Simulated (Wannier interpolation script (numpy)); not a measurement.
# Fe₄N: a map of the Berry curvature

Fe₄N, cubic, space group Pm3̄m (No. 221); a = 3.674 Å. PBE with spin–orbit coupling in the unnamed code; Wannier functions on 4 × 4 × 4 k-points give the curvature at any point between. The map shows the x component of the Berry curvature of the filled states on the plane through Γ at right angles to y, over one repeat of the reciprocal lattice. x, y and z run along the cube edges. The majority spins point along [1 1 0]; turning them round would reverse the colours.

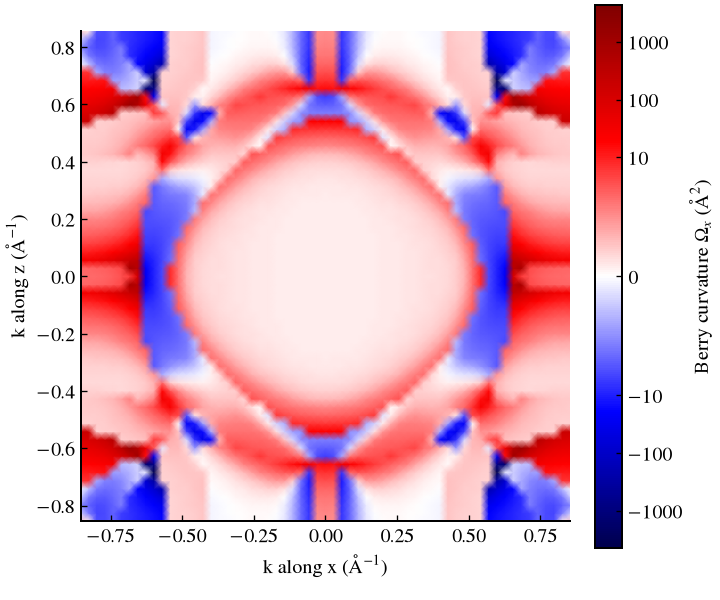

The curvature is very uneven: 0.5 % of the points hold half of its total size. Sampled on 61 × 61 points, the values run from −4344 to 1428 Å², and the colour scale is logarithmic away from zero. The points lie 0.029 Å⁻¹ apart; finer structure doesn't show, so thin lines can break up into dashes, and the extremes depend on the spacing. Large values arise where a filled and an empty band nearly touch. Sums over the zone, such as the Hall conductivity, therefore need dense meshes.

Unless a measurement is named, the values are calculated.

Run time: 5.3 min on 4 threads of Arm Neoverse V1, shared host (Wannier interpolation script, sums over meshes up to 48×48×48, PBE, spin-orbit, Fe4N, 5 atoms, k-mesh 4×4×4, cutoff 980 eV). The earlier runs whose files it reads are not counted.
